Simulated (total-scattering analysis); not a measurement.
# G(r) of liquid (Na₀.₆₁,Cs₀.₃₉)Br

600 atoms of liquid (Na₀.₆₁,Cs₀.₃₉)Br at 1600 K were simulated by classical molecular dynamics, Lennard-Jones and Coulomb ion parameters for SPC/E (Joung and Cheatham, J. Phys. Chem. B 112, 9020 (2008)), full charges. The density is 1.99 g/cm³. All curves are averages over 8.4 ps. How it was made: 600 atoms placed at random at 2.8 g/cm³, melted at 1800 K for 8 ps, cooled at 100 K/ps. Whether it lies above its melting point isn't tested.

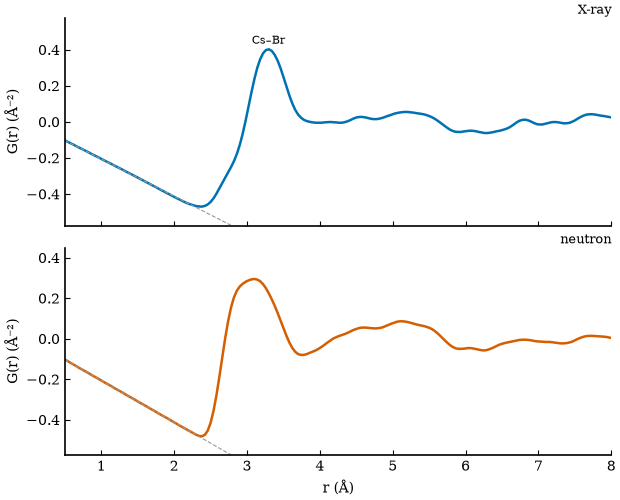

In the X-ray curve the peak at 3.29 Å comes mainly from Cs–Br pairs. X-rays bring out Cs–Br (38 % of their weight at Q = 0, 23 % for neutrons), neutrons Na–Br (24 % against 12 %). The dashed line is −4πρ₀r, with 0.0164 atoms per Å³; G(r) runs along it at small r, where there are no pairs. The curves include the broadening of a measurement up to Q = 22 Å⁻¹ with a Lorch window.

Measured cost: 35 s on 1 thread of Intel Xeon Platinum 8259CL at 2.50GHz (Skylake/Cascade Lake), shared host (LAMMPS, dynamics of 13142 steps in all, Cs39Na61Br100, 600 atoms).
